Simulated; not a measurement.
**BP (F-43m): Mg_B, q = +1**

How does the lattice of BP (F-43m) respond to Mg_B at charge +1, and which states lie at the filling edge? The model is a cell of 54 host atoms with 1 B taken out and 1 Mg put in.

Calculated with an electronic-structure code; plane-wave PAW DFT, r2SCAN; relaxation and single points of a defect supercell at fixed charge in a uniform background.

### 1. Starting point

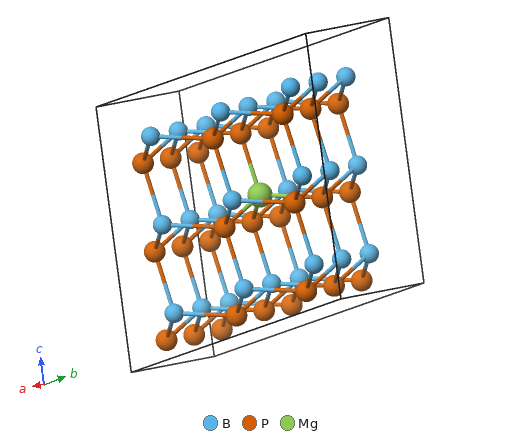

Start, viewed slightly off an axis; boron blue, phosphorus orange, magnesium green.

The cell holds 54 atoms: 26 B, 27 P and 1 Mg. Cell: a = 9.623 Å, b = 9.623 Å, c = 9.623 Å, α = 60.0°, β = 60.0°, γ = 60.0°. It derives from BP (space group F-43m). Nearest the centre at fractional (0.667, 0.333, 0.667): Mg47 at 0.00 Å, P22 at 1.96 Å, P40 at 1.96 Å, P24 at 1.96 Å, P28 at 1.96 Å, B41 at 3.21 Å, B35 at 3.21 Å, B29 at 3.21 Å. The cell carries charge +1.

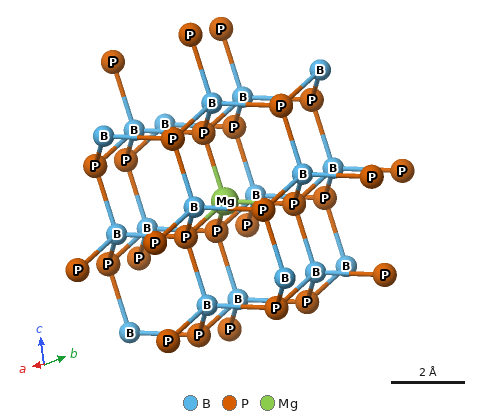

The atoms within 5 Å of the centre.

Known beforehand: the electronic dielectric constant, 9.31, and the static one, 9.42, computed on the host (DFPT, PBEsol, on the r2SCAN cell), and a cell off the functional's own equilibrium shifts the ionic part.

The cell's shortest repeat is 9.6 Å.

The run is spin-polarised, with the moment locked to 2 μB.

### 2. Geometry, r2SCAN

Random displacements of about 0.05 Å break the site symmetry at the start, so that the relaxation can reach a distorted minimum if there is one. Forces are taken on a 2×2×2 shifted mesh. The cell holds 1 electron fewer than the neutral one, with a uniform background that keeps it neutral on the whole. The moment is locked at 2 μB to get this spin state; other moments, where tried, are runs of their own.

The input, qp1_M2.relax/input.yaml:

```yaml
crystal:
  lattice:
    - [0.0, 6.80455623, 6.80455623]
    - [6.80455623, 0.0, 6.80455623]
    - [6.80455623, 6.80455623, 0.0]
  atoms:
    - { symbol: B, position: [0.0, 0.0, 0.0] }
    - { symbol: P, position: [0.25, 0.25, 0.25] }
    - { symbol: B, position: [0.0, 0.0, 0.33333333] }
    - { symbol: P, position: [0.25, 0.25, 0.58333333] }
    - { symbol: B, position: [0.0, 0.0, 0.66666667] }
    - { symbol: P, position: [0.25, 0.25, 0.91666667] }
    - { symbol: B, position: [0.0, 0.33333333, 0.0] }
    - { symbol: P, position: [0.25, 0.58333333, 0.25] }
    - { symbol: B, position: [0.0, 0.33333333, 0.33333333] }
    - { symbol: P, position: [0.25, 0.58333333, 0.58333333] }
    - { symbol: B, position: [0.0, 0.33333333, 0.66666667] }
    - { symbol: P, position: [0.25, 0.58333333, 0.91666667] }
    - { symbol: B, position: [0.0, 0.66666667, 0.0] }
    - { symbol: P, position: [0.25, 0.91666667, 0.25] }
    - { symbol: B, position: [0.0, 0.66666667, 0.33333333] }
    - { symbol: P, position: [0.25, 0.91666667, 0.58333333] }
    - { symbol: B, position: [0.0, 0.66666667, 0.66666667] }
    - { symbol: P, position: [0.25, 0.91666667, 0.91666667] }
    - { symbol: B, position: [0.33333333, 0.0, 0.0] }
    - { symbol: P, position: [0.58333333, 0.25, 0.25] }
    - { symbol: B, position: [0.33333333, 0.0, 0.33333333] }
    - { symbol: P, position: [0.58333333, 0.25, 0.58333333] }
    - { symbol: B, position: [0.33333333, 0.0, 0.66666667] }
    - { symbol: P, position: [0.58333333, 0.25, 0.91666667] }
    - { symbol: B, position: [0.33333333, 0.33333333, 0.0] }
    - { symbol: P, position: [0.58333333, 0.58333333, 0.25] }
    - { symbol: B, position: [0.33333333, 0.33333333, 0.33333333] }
    - { symbol: P, position: [0.58333333, 0.58333333, 0.58333333] }
    - { symbol: B, position: [0.33333333, 0.33333333, 0.66666667] }
    - { symbol: P, position: [0.58333333, 0.58333333, 0.91666667] }
    - { symbol: B, position: [0.33333333, 0.66666667, 0.0] }
    - { symbol: P, position: [0.58333333, 0.91666667, 0.25] }
    - { symbol: B, position: [0.33333333, 0.66666667, 0.33333333] }
    - { symbol: P, position: [0.58333333, 0.91666667, 0.58333333] }
    - { symbol: B, position: [0.33333333, 0.66666667, 0.66666667] }
    - { symbol: P, position: [0.58333333, 0.91666667, 0.91666667] }
    - { symbol: B, position: [0.66666667, 0.0, 0.0] }
    - { symbol: P, position: [0.91666667, 0.25, 0.25] }
    - { symbol: B, position: [0.66666667, 0.0, 0.33333333] }
    - { symbol: P, position: [0.91666667, 0.25, 0.58333333] }
    - { symbol: B, position: [0.66666667, 0.0, 0.66666667] }
    - { symbol: P, position: [0.91666667, 0.25, 0.91666667] }
    - { symbol: B, position: [0.66666667, 0.33333333, 0.0] }
    - { symbol: P, position: [0.91666667, 0.58333333, 0.25] }
    - { symbol: B, position: [0.66666667, 0.33333333, 0.33333333] }
    - { symbol: P, position: [0.91666667, 0.58333333, 0.58333333] }
    - { symbol: Mg, position: [0.66666667, 0.33333333, 0.66666667] }
    - { symbol: P, position: [0.91666667, 0.58333333, 0.91666667] }
    - { symbol: B, position: [0.66666667, 0.66666667, 0.0] }
    - { symbol: P, position: [0.91666667, 0.91666667, 0.25] }
    - { symbol: B, position: [0.66666667, 0.66666667, 0.33333333] }
    - { symbol: P, position: [0.91666667, 0.91666667, 0.58333333] }
    - { symbol: B, position: [0.66666667, 0.66666667, 0.66666667] }
    - { symbol: P, position: [0.91666667, 0.91666667, 0.91666667] }
  host:
    repeats: [3, 3, 3]
    atoms:
      - { symbol: B, position: [0.0, 0.0, 0.0] }
      - { symbol: P, position: [0.75, 0.75, 0.75] }
total_charge: 1
basis:
  ecutwfc: 500
  xc_grid: 2
hamiltonian:
  xc: r2scan
  pseudopotentials: { kind: paw, paw: { folder: soft_1 } }
kpoints:
  mp_grid: { grid: [2, 2, 2], shift: [0.5, 0.5, 0.5] }
magnetization:
  spin_polarized: true
  initial_magnetization: 2
  spin_locking: { lock_magnetization: hard }
scf:
  occupations: { method: fixed }
  max_iter: 80
output:
  forces: true
  charged_corrections:
    epsilon: 9.31
    static_epsilon: 9.42
    defect_position: [0.666667, 0.333333, 0.666667]
relax:
  f_tol: 0.02
  max_steps: 80
  random_displacement: { amplitude: 0.05, seed: 8133 }
checkpoint:
  write: "../qp1_M2.relax.run"
  compress: false
  write_wavefunctions: true
  write_every: 100000
```

The run is started by

```console
> dft run input.yaml --threads 4 --pin off --max-ram 7536MiB --backend cpu --events-out ev --progress --plain --runs-dir out
```

Numbers of over 12 decimals in the logs are rounded to 6 here.

The log of the run:

```text
[... repeated set-up lines and file paths are left out, and long positions are rounded to six places ...]
Warning: This run holds its total moment fixed (magnetization.spin_locking.lock_magnetization: hard) and mixes its density by anderson or broyden (scf.mixing.algorithm, typed or taken by auto). [...]
Engine: dft, aarch64-unknown-linux-gnu
Pseudopotentials: kind: paw
Pseudopotential: B, paw, valence charge 3, recommended cutoff 500 eV (meta_gga), soft_1/B.paw
Pseudopotential: P, paw, valence charge 5, recommended cutoff 500 eV (meta_gga), soft_1/P.paw
Pseudopotential: Mg, paw, valence charge 10, recommended cutoff 500 eV (meta_gga), soft_1/Mg.paw
Functional definition: r2SCAN
  parameter k0 = 0.174
  parameter k1 = 0.065
  parameter a1 = 4.9479
  exchange = r2scan_x(k0 = k0, k1 = k1, a1 = a1)
  correlation = r2scan_c
Crystal: 54 atoms, lattice volume = 630.129 Å³
Basis set: ecut = 500 eV, 16049 PW (Γ), exchange–correlation on 144×144×144 points (8 copies of the dense FFT grid, shifted against one another)
Bands: 166, of which v1, the nominal top of the filled ones, is band 111 counted from 1 (110 counted from 0)
Symmetry: 1 space group operations
k-points: 4 of 8 (time reversal used)
Non-local potential: B, projectors of the file, l = 0: 2, l = 1: 2, l = 2: 1
Non-local potential: P, projectors of the file, l = 0: 2, l = 1: 2, l = 2: 1
Non-local potential: Mg, projectors of the file, l = 0: 3, l = 1: 2, l = 2: 1
PAW form: soft (Blöchl's): semilocal exchange-correlation on the pseudo side does not see the compensation charge
PAW frozen core: B, regenerated for the run's functional (the file was generated under x = pbe(κ = 0.804, μ = 0.219515), c = pbe(β = 0.066725))
PAW frozen core: P, regenerated for the run's functional (the file was generated under x = pbe(κ = 0.804, μ = 0.219515), c = pbe(β = 0.066725))
PAW frozen core: Mg, regenerated for the run's functional (the file was generated under x = pbe(κ = 0.804, μ = 0.219515), c = pbe(β = 0.066725))
PAW one-centre angular grid: B, 302 points (default); XC on 223 of its mesh's 2233 points in the sphere
PAW one-centre angular grid: P, 302 points (default); XC on 160 Gauss nodes
PAW one-centre angular grid: Mg, 302 points (default); XC on 224 Gauss nodes
Initial density: superposition of atomic densities (chi_scale 0.1, normalization cell, long waves kept (reshape's long-wave potential 0.14 eV rms))
Starting moments: Σ|m| = 2 μB on 54 of 54 sites
Initial wavefunctions: pseudopotential atomic-orbital guess
Functional: x = r2scan, c = r2scan; τ floored in thin density (d = 2e-4 eV/Å³)
SCF iter   1: F=—  HF=-26529.383257 eV  |F-HF|=—  |Δ(HF+E_count)|=         —  Δρ=4.28e-2 (↑4.28e-2 ↓4.11e-2)  dr2=5.39e1  dr2_τ=1.31e0  dr2_m=1.05e-2  M=2.000 μB ∫|m|=2.001 μB  β_m=1.20  ethr=3.10e-3  ⟨swp⟩=6.8  Hψ=5138  notcnv=0  defer=410
preconditioner: auto → Resta (q_TF=auto, 2.293 Å⁻¹)  ε∞=4.5  [insulator: Δε(μ)=0.204 eV  Ē_g=11.574 eV  n_scr=136 (ndim 8)  ℏωp=21.6 eV  f_vac=0.000  ε∞_Penn≈4.5]
spin=Collinear: Resta preconditioning applied to the charge; magnetization (m = ρ↑ − ρ↓) channel mixes plain (no charge-response kernel on spin).
SCF iter   2: F=—  HF=-26522.127493 eV  |F-HF|=—  |Δ(HF+E_count)|=    7.26e0  Δρ=2.95e-2 (↑2.95e-2 ↓2.90e-2)  dr2=2.40e1  dr2_τ=4.52e-2  dr2_m=3.16e-3  M=2.000 μB ∫|m|=2.075 μB  β_m=1.20  ethr=3.10e-3  ⟨swp⟩=2.8  Hψ=2077  notcnv=0  defer=420  κ⁻¹=1.0e0(r=1)
SCF iter   3: F=—  HF=-26518.609219 eV  |F-HF|=—  |Δ(HF+E_count)|=    3.52e0  Δρ=1.07e-2 (↑1.00e-2 ↓1.07e-2)  dr2=2.69e0  dr2_τ=1.01e-2  dr2_m=5.58e-3  M=2.000 μB ∫|m|=2.173 μB  β_m=1.20  ethr=3.10e-3  ⟨swp⟩=4.0  Hψ=1949  notcnv=0  defer=411  κ⁻¹=4.9e-2(r=2)
SCF iter   4: F=—  HF=-26518.511504 eV  |F-HF|=—  |Δ(HF+E_count)|=   9.77e-2  Δρ=6.16e-3 (↑6.16e-3 ↓6.00e-3)  dr2=1.05e0  dr2_τ=3.17e-3  dr2_m=8.13e-4  M=2.000 μB ∫|m|=2.096 μB  β_m=1.20  ethr=1.21e-3  ⟨swp⟩=2.0  Hψ=1425  notcnv=0  defer=422  κ⁻¹=1.1e-2(r=3)
SCF iter   5: F=—  HF=-26518.479844 eV  |F-HF|=—  |Δ(HF+E_count)|=   3.17e-2  Δρ=1.68e-3 (↑1.34e-3 ↓1.68e-3)  dr2=1.21e-1  dr2_τ=5.67e-4  dr2_m=1.20e-3  M=2.000 μB ∫|m|=2.050 μB  β_m=1.20  ethr=4.74e-4  ⟨swp⟩=4.1  Hψ=2065  notcnv=0  defer=424  κ⁻¹=5.1e-4(r=4)
SCF iter   6: F=—  HF=-26518.478512 eV  |F-HF|=—  |Δ(HF+E_count)|=   1.33e-3  Δρ=1.22e-3 (↑1.20e-3 ↓1.22e-3)  dr2=3.52e-2  dr2_τ=1.56e-4  dr2_m=1.91e-4  M=2.000 μB ∫|m|=2.067 μB  β_m=1.20  ethr=5.44e-5  ⟨swp⟩=3.5  Hψ=1433  notcnv=0  defer=424  κ⁻¹=3.6e-4(r=5)
SCF iter   7: F=—  HF=-26518.481534 eV  |F-HF|=—  |Δ(HF+E_count)|=   3.02e-3  Δρ=4.39e-4 (↑4.19e-4 ↓4.39e-4)  dr2=2.12e-3  dr2_τ=7.05e-5  dr2_m=8.14e-5  M=2.000 μB ∫|m|=2.064 μB  β_m=1.20  ethr=1.59e-5  ⟨swp⟩=2.5  Hψ=1770  notcnv=0  defer=424  κ⁻¹=6.3e-5(r=6)
SCF iter   8: F=—  HF=-26518.482387 eV  |F-HF|=—  |Δ(HF+E_count)|=   8.53e-4  Δρ=2.96e-4 (↑2.90e-4 ↓2.96e-4)  dr2=1.01e-3  dr2_τ=2.93e-5  dr2_m=5.27e-6  M=2.000 μB ∫|m|=2.063 μB  β_m=1.20  ethr=9.53e-7  ⟨swp⟩=2.9  Hψ=2106  notcnv=0  defer=424  κ⁻¹=1.1e-5(r=7)
SCF iter   9: F=—  HF=-26518.483009 eV  |F-HF|=—  |Δ(HF+E_count)|=   6.22e-4  Δρ=7.95e-5 (↑7.95e-5 ↓6.34e-5)  dr2=7.66e-5  dr2_τ=8.34e-7  dr2_m=7.95e-6  M=2.000 μB ∫|m|=2.063 μB  β_m=1.20  ethr=4.55e-7  ⟨swp⟩=2.0  Hψ=1828  notcnv=0  defer=424  κ⁻¹=2.2e-6(r=8)
SCF iter  10: F=—  HF=-26518.483068 eV  |F-HF|=—  |Δ(HF+E_count)|=   5.92e-5  Δρ=1.94e-5 (↑1.82e-5 ↓1.94e-5)  dr2=7.08e-6  dr2_τ=1.78e-7  dr2_m=3.53e-7  M=2.000 μB ∫|m|=2.063 μB  β_m=1.20  ethr=4.50e-9  ⟨swp⟩=3.5  Hψ=4458  notcnv=0  κ⁻¹=5.1e-7(r=8)
SCF iter  11: F=-26518.483065 eV  HF=-26518.483067 eV  |F-HF|=1.85e-6  |Δ(HF+E_count)|=   7.96e-7  Δρ=9.56e-6 (↑9.46e-6 ↓9.56e-6)  dr2=1.77e-6  dr2_τ=7.36e-8  dr2_m=1.88e-8  M=2.000 μB ∫|m|=2.063 μB  ethr=3.19e-9  ⟨swp⟩=4.1  Hψ=3581  notcnv=0
SCF 1 converged in 11 iterations: F = -26518.483065 eV  dr2 = 1.77e-6
  greatest PAW one-centre occupation: 1.000 electrons in one spin orbital (limit 2), on the Mg atom at site 46 (counted from 0), in its partial waves of l = 1
relax step   1: F+E_penalty+E_count = -26518.48306522 eV  Δ(F+E_penalty+E_count) = +0.000e0 eV  max|allowed force component| = 6.909e0 eV/Å  Δτ_max = 0.0000 Å  (11 SCF iters, dr2 threshold 1.00e-5 eV, accepted)
[... the SCF cycles and remarks between the steps are left out from here to the last step ...]
relax step   2: F+E_penalty+E_count = -26523.90918817 eV  Δ(F+E_penalty+E_count) = -5.426e0 eV  max|allowed force component| = 2.650e0 eV/Å  Δτ_max = 0.1945 Å  (8 SCF iters, dr2 threshold 1.00e-4 eV, accepted)
[...]
relax step   7: F+E_penalty+E_count = -26525.16508512 eV  Δ(F+E_penalty+E_count) = -4.417e-4 eV  max|allowed force component| = 2.143e-2 eV/Å  Δτ_max = 0.0150 Å  (8 SCF iters, dr2 threshold 7.31e-7 eV, accepted)
SCF iter   1: F=—  HF=-26525.165337 eV  |F-HF|=—  |Δ(HF+E_count)|=         —  Δρ=4.33e-5 (↑4.33e-5 ↓4.26e-5)  dr2=3.66e-5  dr2_τ=5.41e-6  dr2_m=3.45e-7  M=2.000 μB ∫|m|=2.056 μB  β_m=1.20  ethr=8.59e-8  ⟨swp⟩=5.8  Hψ=3338  notcnv=0  defer=423
SCF iter   2: F=—  HF=-26525.165145 eV  |F-HF|=—  |Δ(HF+E_count)|=   1.92e-4  Δρ=3.15e-5 (↑3.15e-5 ↓3.12e-5)  dr2=1.78e-5  dr2_τ=5.77e-8  dr2_m=2.07e-8  M=2.000 μB ∫|m|=2.056 μB  β_m=1.20  ethr=1.65e-8  ⟨swp⟩=2.2  Hψ=1890  notcnv=0  defer=423  κ⁻¹=1.0e0(r=1)
SCF iter   3: F=—  HF=-26525.165145 eV  |F-HF|=—  |Δ(HF+E_count)|=   2.62e-7  Δρ=1.58e-5 (↑1.55e-5 ↓1.58e-5)  dr2=3.89e-6  dr2_τ=1.67e-8  dr2_m=5.14e-9  M=2.000 μB ∫|m|=2.056 μB  β_m=1.20  ethr=8.04e-9  ⟨swp⟩=3.1  Hψ=1854  notcnv=0  defer=423  κ⁻¹=2.1e-1(r=2)
SCF iter   4: F=—  HF=-26525.165145 eV  |F-HF|=—  |Δ(HF+E_count)|=   4.55e-7  Δρ=5.46e-6 (↑5.29e-6 ↓5.46e-6)  dr2=6.64e-7  dr2_τ=1.82e-9  dr2_m=3.22e-9  M=2.000 μB ∫|m|=2.056 μB  β_m=1.20  ethr=1.75e-9  ⟨swp⟩=2.1  Hψ=1833  notcnv=0  defer=423  κ⁻¹=1.2e-2(r=3)
SCF iter   5: F=—  HF=-26525.165146 eV  |F-HF|=—  |Δ(HF+E_count)|=   1.14e-7  Δρ=1.68e-6 (↑1.68e-6 ↓1.45e-6)  dr2=4.44e-8  dr2_τ=3.39e-10  dr2_m=2.72e-9  M=2.000 μB ∫|m|=2.056 μB  β_m=1.20  ethr=4.50e-11  ⟨swp⟩=3.0  Hψ=4413  notcnv=0  κ⁻¹=1.6e-3(r=4)
SCF iter   6: F=-26525.165146 eV  HF=-26525.165146 eV  |F-HF|=3.07e-9  |Δ(HF+E_count)|=   1.78e-8  Δρ=8.94e-7 (↑8.93e-7 ↓8.94e-7)  dr2=1.65e-8  dr2_τ=8.02e-11  dr2_m=3.28e-10  M=2.000 μB ∫|m|=2.056 μB  ethr=2.00e-11  ⟨swp⟩=3.9  Hψ=3189  notcnv=0
SCF 8 converged in 6 iterations: F = -26525.165146 eV  dr2 = 1.65e-8
relax step   8: F+E_penalty+E_count = -26525.16514563 eV  Δ(F+E_penalty+E_count) = -6.051e-5 eV  max|allowed force component| = 3.820e-3 eV/Å  Δτ_max = 0.0017 Å  (6 SCF iters, accepted)
NSCF: frozen V_eff on 4 k-points
the band table was solved once a step of the walk had ended and its energy, with any forces and stress, was formed, with the checks that follow a solve (8154 applications of the Hamiltonian). They found nothing against the state; [...]
iter 1 solved again at ethr=7.43e-12 eV; its pass at ethr=3.10e-3 eV (dr2=1.65e-8 eV) is discarded
SCF iter   1: F=—  HF=-26525.165146 eV  |F-HF|=—  |Δ(HF+E_count)|=         —  Δρ=8.95e-7 (↑8.93e-7 ↓8.95e-7)  dr2=1.65e-8  dr2_τ=8.02e-11  dr2_m=3.31e-10  M=2.000 μB ∫|m|=2.056 μB  β_m=1.20  ethr=7.43e-12  ⟨swp⟩=1.0  Hψ=3688  notcnv=0
SCF iter   2: F=-26525.165146 eV  HF=-26525.165146 eV  |F-HF|=2.07e-9  |Δ(HF+E_count)|=   2.93e-9  Δρ=6.55e-7 (↑6.55e-7 ↓6.41e-7)  dr2=9.12e-9  dr2_τ=4.11e-11  dr2_m=2.76e-11  M=2.000 μB ∫|m|=2.056 μB  ethr=7.43e-12  ⟨swp⟩=2.0  Hψ=3103  notcnv=0
SCF 9 converged in 2 iterations: F = -26525.165146 eV  dr2 = 9.12e-9
NSCF: frozen V_eff on 4 k-points
the band table was solved once a step of the walk had ended and its energy, with any forces and stress, was formed, with the checks that follow a solve (4964 applications of the Hamiltonian). They found nothing against the state; [...]
SCF converged after 2 iterations
Stability not checked: this state was not tested for a lower state beside it, because the mixer in use, unlike msr1, does not test its closes by its own steps (another_mixer; see scf.mixing.algorithm and scf.lower_state_search)
Magnetization: 2.0000 μB (112.0000 up, 110.0000 down)
Absolute magnetization: 2.0571 μB (∫|ρ↑−ρ↓|, with the PAW one-centre terms)
Spin contamination: 0.0059 ħ² per cell (⟨S²⟩ above its minimum at these occupations)
Per-site moments (μB) at R_I (Å): [(0.000701827, 0.808061), (0.030353, 0.800738), (0.0004166, 0.808094), [... 51 left out ...]
Free energy (F): -26525.165146 eV
Harris-Foulkes:  -26525.165146 eV  (|F-HF|=2.07e-9)
Internal energy: -26525.165146 eV  (E = F + TS)
E sigma→0 (E₀):  -26525.165146 eV
Fermi energy:    9.494010 (↑ 9.494010, ↓ 9.255762) eV
--- Per-component energies (eV) ---
  E_band       = 197.335930
  E_kinetic    = 3284.113448
  E_local      = -3438.562317  (includes V_loc(G=0)·N_el)
  E_nonlocal   = 1238.951869
  E_hartree    = 1120.324958
  E_xc         = -2730.483021
  E_vxc        = -2932.710763  (∫ρ·V_xc dr)
  E_paw        = -17655.591547  (= ΣΔE_a)
  E_vpaw       = -328.591650  (= ΣTr[D̂ρ^β])
  E_aug_tail   = -0.000012  (compensation charges beyond the density's cutoff)
  E_vtau       = 133.485676  (kinetic-family band-sum trace: ∫τ·v_τ [+ j·A + Jᵃ·Aᵃ] dr)
  E_ewald      = -8340.960077
  E_core_change = -2.958447  (= ΣΔE_core)
  E_smearing   = -0.000000  (= −TS)
  E_closure    = -0.000000  (closes the sum)
  E_deformation_potential = 16.416226  (in the stress; not in F)
  Σ components = -26525.165146   (vs F -26525.165146, Δ=0.00e0)
--- Forces (eV/Å), atoms counted from 1 ---
  atom   1  B      0.00012173    -0.00008700     0.00035947
  atom   2  P      0.00076507     0.00014633     0.00090860
  [... 19 atoms left out ...]
  atom  22  P     -0.00385136    -0.00371157    -0.00372746
  [... 1 atom left out ...]
  atom  24  P     -0.00064576    -0.00036560    -0.00006815
  atom  25  B      0.00013653     0.00003505    -0.00043813
  [... 2 atoms left out ...]
  atom  28  P     -0.00158398     0.00136148    -0.00143286
  atom  29  B     -0.00025064     0.00131519     0.00124787
  [... 5 atoms left out ...]
  atom  35  B      0.00046646    -0.00065322    -0.00001371
  [... 4 atoms left out ...]
  atom  40  P      0.00164961    -0.00198778    -0.00225928
  atom  41  B      0.00158350    -0.00021631     0.00142509
  [... 3 atoms left out ...]
  atom  45  B      0.00150466     0.00141966     0.00004351
  [... 1 atom left out ...]
  atom  47  Mg     0.00082920     0.00114022     0.00234998
  [... 7 atoms left out ...]
  max |Σ_I F_I| component: 2.37e-3 eV/Å
--- Charged-cell corrections in eV (Makov–Payne, q = +1.000 e, ε = 9.420) ---
  F (periodic)     = -26525.165146  (uncorrected; the corrections below are reported, never added to it)
  E_corr1          = +0.257494  (monopole, q²α_M/2εL)
  F Makov-Payne    = -26524.907651  (F + E_corr1; no measured alignment; for a localised charge, not one spread in a band: unchecked)
  no potential alignment in this run, which stands beside a crystal: run the host's input off dft write-host-input, and read the two finished runs by dft place-levels (neither reads a slab, a wire or a sheet, whose cell leaves a vacuum)
--- Band table (eV; the first three rows and the last of 8) ---
  k-point 0 ↑: bands = ["-68.1269", "-33.2590", "-33.2572", "-33.2572", [... 158 left out ...] "15.5535", "15.8742", "15.8742", "16.0342"]
  k-point 1 ↑: bands = ["-68.1269", "-33.2590", "-33.2572", "-33.2572", [... 158 left out ...] "15.7002", "15.8660", "15.8832", "15.9252"]
  [... further k-points left out ...]
--- Relaxed structure (8 steps of the walk, 8 accepted, 0 SCFs on fresh bases) ---
  F+E_penalty+E_count = -26525.16514563 eV   max|allowed force component| = 3.820e-3 eV/Å
  atoms:
    - { symbol: B, position: [0.000703, -4.558154562142152e-5, 1.077825840198305e-5] }
    - { symbol: P, position: [0.250189, 0.250538, 0.249483] }
    [... 19 atoms left out ...]
    - { symbol: P, position: [0.569331, 0.235600, 0.568637] }
    [... 1 atom left out ...]
    - { symbol: P, position: [0.570708, 0.236979, 0.956177] }
    - { symbol: B, position: [0.329355, 0.334422, 0.002449] }
    [... 2 atoms left out ...]
    - { symbol: P, position: [0.570694, 0.623182, 0.569999] }
    - { symbol: B, position: [0.328898, 0.334491, 0.667528] }
    [... 5 atoms left out ...]
    - { symbol: B, position: [0.329351, 0.669412, 0.667460] }
    [... 4 atoms left out ...]
    - { symbol: P, position: [0.956955, 0.236952, 0.569985] }
    - { symbol: B, position: [0.668223, -0.004836, 0.667527] }
    [... 3 atoms left out ...]
    - { symbol: B, position: [0.668220, 0.334489, 0.328199] }
    [... 1 atom left out ...]
    - { symbol: Mg, position: [0.666176, 0.332395, 0.665396] }
    [... 7 atoms left out ...]
```

Elapsed: 8.7 min, on 4 threads of Arm Neoverse V2, shared host; peak memory 3.6 GiB.

[end of part 1 of 2]

[Logs are printed without paths, hosts, clocks, repeated set-up lines and the standing remarks that a program may print on its own settings, such as how far it seeks lower states.]

[Hosts, paths, dates, database ids (printed as entryN), source tags and the programs' standing remarks are cut or masked in the printed files.]

[A defect's name tells the site on which it was built; relaxed atoms can leave that site.]

[For some hosts the program warned that the k-mesh of the response run may be too coarse for force constants and the static dielectric constant; such warnings are not shown here.]
